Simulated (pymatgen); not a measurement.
# AgPbSbS₃ seen with X-rays and with neutrons

AgPbSbS₃, orthorhombic, space group Imm2 (No. 44); a = 4.037 Å, b = 5.739 Å and c = 12.161 Å (computed by DFT). Both patterns were computed from this one structure by kinematic theory, for X-rays of 1 Å and neutrons of 1.494 Å (nuclear scattering alone). The axis Q = 4π sin θ/λ doesn’t depend on the wavelength, so lines of the same planes stand at the same place.

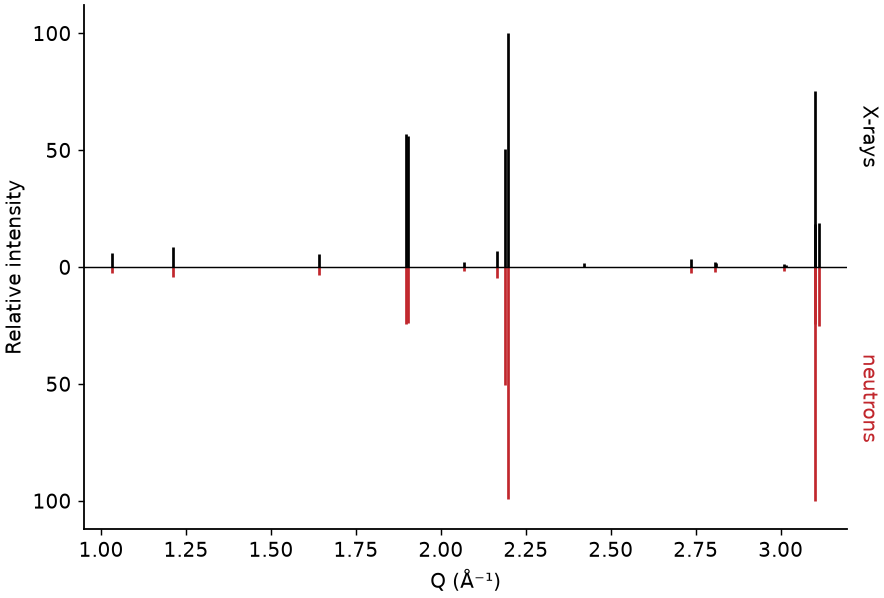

In the range that both cover, (103) (d = 2.861 Å) is the strongest line with X-rays and (123) (d = 2.026 Å) with neutrons. (013) goes from 57 % with X-rays to 24 % with neutrons. X-rays scatter from electrons, so Pb with 82 of them outweighs S with 16, and the atoms' scattering falls off towards high Q. Neutrons scatter from nuclei, without such a fall-off, and with scattering lengths that have nothing to do with the number of electrons: 9.4 fm for Pb, 5.6 fm for Sb, 5.9 fm for Ag and 2.8 fm for S. The X-ray pattern was computed with B factors of 0.3 to 0.5 Å², the neutron pattern with B factors of 0.3 to 0.7 Å². Both patterns are scaled to their strongest line in the range shown; lines under about 1 % are missing. The run says nothing on whether this crystal structure is the stable one.

Measured cost of the runs behind these results (pymatgen, AgSbPbS3), all on 1 thread of Arm Neoverse V2, shared host:

| run | wall time |
| --- | --- |
| X-ray powder pattern | 1.2 s |
| neutron powder pattern | 1.3 s |
